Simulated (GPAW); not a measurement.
## MnS (Browneite): one coupling from two orders, and a test

Aim: get Heisenberg couplings of MnS (Browneite) from the energies of collinear orders, with pencil and paper, and test them on an order left out of the fit.

Calculated with GPAW 26.7.0; PBE with U = 4 eV on Mn d; plane waves with GPAW's PAW setups, scalar-relativistic.

## 1. Set-up

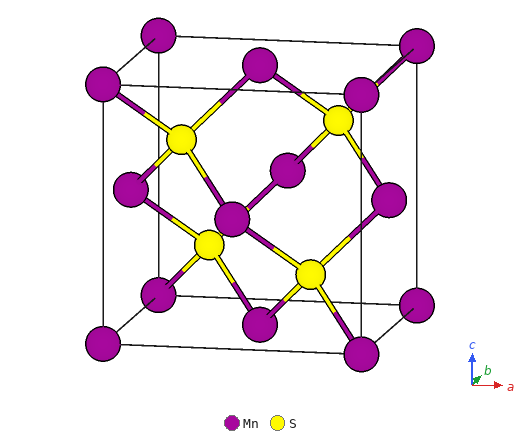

The cell as given, slightly off an axis (manganese purple, sulfur yellow). This picture shows the conventional cell, with its axes. Bonds to atoms that aren't drawn are left out. Some periodic images of atoms are drawn too.

As a file:

```cif
data_structure
_symmetry_space_group_name_H-M 'P 1'
_symmetry_Int_Tables_number 1
_cell_length_a 3.9598
_cell_length_b 3.9598
_cell_length_c 3.9598
_cell_angle_alpha 60.000
_cell_angle_beta 60.000
_cell_angle_gamma 60.000
_cell_volume 43.90
loop_
_atom_site_label
_atom_site_type_symbol
_atom_site_fract_x
_atom_site_fract_y
_atom_site_fract_z
_atom_site_occupancy
Mn1 Mn 0.00000 0.00000 0.00000 1
S2 S 0.25000 0.25000 0.25000 1
```

## 2. The parallel order

All energies count from this run. A Hubbard U of customary size acts on the open shell; it was not fitted to this crystal.

order1.py

```python
import json
import numpy as np
from ase import Atoms
from ase.parallel import paropen, parprint
from gpaw import GPAW

atoms = Atoms(['Mn', 'S'],
    cell=[[0.0, 2.8, 2.8],
         [2.8, 0.0, 2.8],
         [2.8, 2.8, 0.0]],
    scaled_positions=[[0.0, 0.0, 0.0],
         [0.25, 0.25, 0.25]],
    pbc=True,
    magmoms=[4.5, 0.0])
atoms.calc = GPAW(mode={'name': 'pw', 'ecut': 550},
    xc='PBE',
    kpts={'size': (10, 10, 10), 'gamma': True},
    occupations={'name': 'fermi-dirac', 'width': 0.02},
    convergence={'density': 1e-05, 'energy': 1e-05},
    maxiter=200,
    setups={'Mn': ':d,4.0'},
    symmetry={'tolerance': 1e-4},
    txt='order1.txt')
e = atoms.get_potential_energy(force_consistent=True)
res = {'free_energy': e, 'energy_sigma0': atoms.get_potential_energy(), 'fermi_energy': atoms.calc.get_fermi_level()}
res['moments'] = atoms.get_magnetic_moments().tolist()
res['total'] = atoms.get_magnetic_moment()
parprint('site moments (muB):', np.round(res['moments'], 3))
parprint(f"total moment: {res['total']:.3f} muB")
parprint(f'free energy: {e:.6f} eV')
atoms.calc.write('order1.gpw')
n = atoms.calc.get_pseudo_density()
up, down = (atoms.calc.get_pseudo_density(spin=i) for i in (0, 1))
np.savez('grids.npz', density=n, spin=up - down)
with paropen('results.json', 'w') as f:
    json.dump(res, f)
```

Run with:

```
> OMP_NUM_THREADS=1 mpirun -n 4 gpaw python order1.py > order1.log
```

What it wrote:

```text
site moments (muB): [4.49  0.033]
total moment: 5.000 muB
free energy: -14.229316 eV

--- order1.txt ---
Input parameters:
  mode=PW(ecut=550),
  convergence={'density': 1e-05, 'energy': 1e-05},
  kpts=MonkhorstPack(size=(10, 10, 10), gamma=True),
  maxiter=200,
  occupations=Occupations(name='fermi-dirac', width=0.02),
  setups={'Mn': ':d,4.0'},
  symmetry=Symmetry(tolerance=0.0001),
  xc=XC(name='PBE')

[...]
|         13 |         5.861 |     0.000 |         9.773 |     0.000 |
|         14 |        10.698 |     0.000 |        11.722 |     0.000 |
|         15 |        10.698 |     0.000 |        11.722 |     0.000 |
|         16 |        10.698 |     0.000 |        11.722 |     0.000 |

Gap: 1.241 eV
Transition (v -> c):
  (s=0, k=0, n=12, [0.00, 0.00, 0.00]) -> (s=1, k=41, n=8, [0.50, 0.50, 0.00])
Direct/indirect transitions are different
Direct gap: 1.315 eV
Transition at: (s=0, k=0, n=12, [0.00, 0.00, 0.00])

[key lines of the parts left out:]
Free energy:     -14.229316
Converged in 11 steps
dipole moment: (-15.083850, -15.083850, -15.083850)  # |e|*Ang
Fermi level: 5.012
```

Elapsed: 18 s, on 4 MPI ranks of Arm Neoverse V1, shared host; peak memory 0.74 GiB.

Spin moment in the augmentation sphere by atom:

```
atom  spin moment in the augmentation sphere (μB)
 Mn1                                         4.49
  S2                                         0.03
```

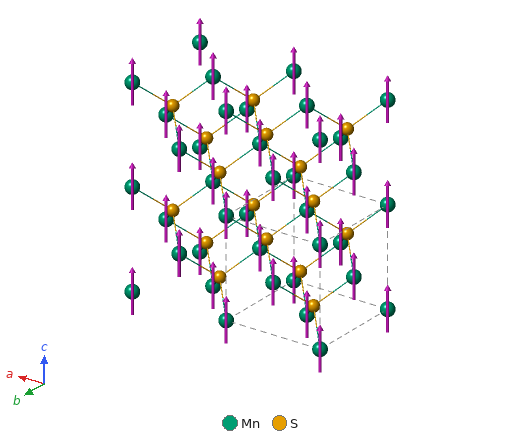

Spin moment in the augmentation sphere as arrows, the longest 4.49 μB. Up and down stand for the sign. Arrows give size and sign along the axis of quantisation, drawn up and down the page. Bonds to atoms that aren't drawn are left out. 2×1×2 conventional cells are drawn. Some periodic images of atoms are drawn too.

This step gave:

```
magnetization : 5 μB
final state   : ferromagnetic
```

After 11 cycles the largest moment stands at 4.49 μB.

## 3. The orders used for the fit

The other orders were run with the same settings, on meshes that hold the same points. Free energies (smearing 0.02 eV, its entropy term included) are divided by the number of Mn atoms; q is in fractions of the reciprocal vectors of the first run's cell.

```
            order  atoms      mesh  free energy (eV)  eV per Mn  largest moment (μB)
              F +      2  10×10×10          -14.2293   -14.2293                 4.49
AF q=(0,0,1/2) +-      4   10×10×5          -28.6208   -14.3104                 4.43
```

## 4. Counting neighbours

With E = −Σ J e_i·e_j over ordered pairs of unit vectors, turning a neighbour from parallel to opposed costs 2J a Mn atom. So an order lies 2 Σ n J over the parallel one, n being the opposed neighbours in each shell.

```
shell  distance (Å)  neighbours  opposed in AF q=(0,0,1/2) +-  opposed in AF q=(0,1/2,1/2) +-
   J1          3.96          12                             6                               8
   J2          5.60           6                             6                               0
```

Only J1 is kept.

## 5. Solving

```
2 × 6 × J1 = -81.07 meV    (AF q=(0,0,1/2) +-)
J1 = -6.76 meV
```

## 6. The test

The couplings now give the orders that were left out:

```
2 × 8 × (-6.76) = -108.16 meV    (AF q=(0,1/2,1/2) +-)
```

The runs themselves:

```
              order  atoms     mesh  free energy (eV)  eV per Mn  largest moment (μB)  over the parallel order (meV)  foretold (meV)
AF q=(0,1/2,1/2) +-      4  10×5×10          -28.6691   -14.3345                 4.41                        -105.23         -108.16
```

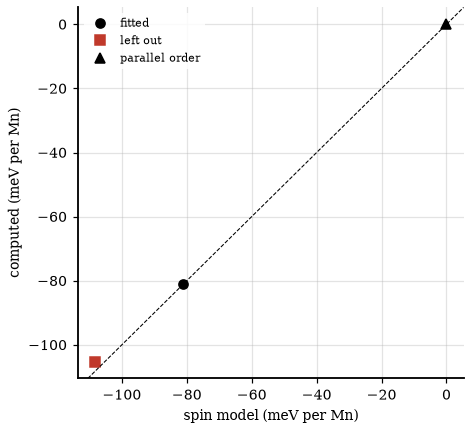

Computed energies of the orders against the model; the dashed line marks agreement.

## 7. What came out

| Item | Value |
| --- | --- |
| J1 (Mn–Mn at 3.96 Å) | -6.76 meV |
| largest miss on the orders left out | 2.9 meV |

**Reading.** The model misses the order left out by 2.9 meV, 2.8 % of the span of the orders, so it holds on this test. The first dropped shell that the test feels is J2 at 5.60 Å. The site moments spread by 1.8 % over the orders. The couplings are effective ones: further shells with opposed neighbours are folded into them or show in the miss. No mean-field temperature is given: it needs a model that holds, an unfrustrated order and couplings in all three dimensions.

[Logs and program files are shortened in this print: banners, set-up blocks, solver, clock and traceback lines can be left out without a mark of their own.]

[Logs are printed without paths, hosts, clocks, repeated set-up lines and the standing remarks that a program may print on its own settings, such as how far it seeks lower states.]

[Hosts, paths, dates, database ids (printed as entryN), source tags and the programs' standing remarks are cut or masked in the printed files.]

[Where a cell is said to come from a database of computed structures, the database is the Materials Project.]
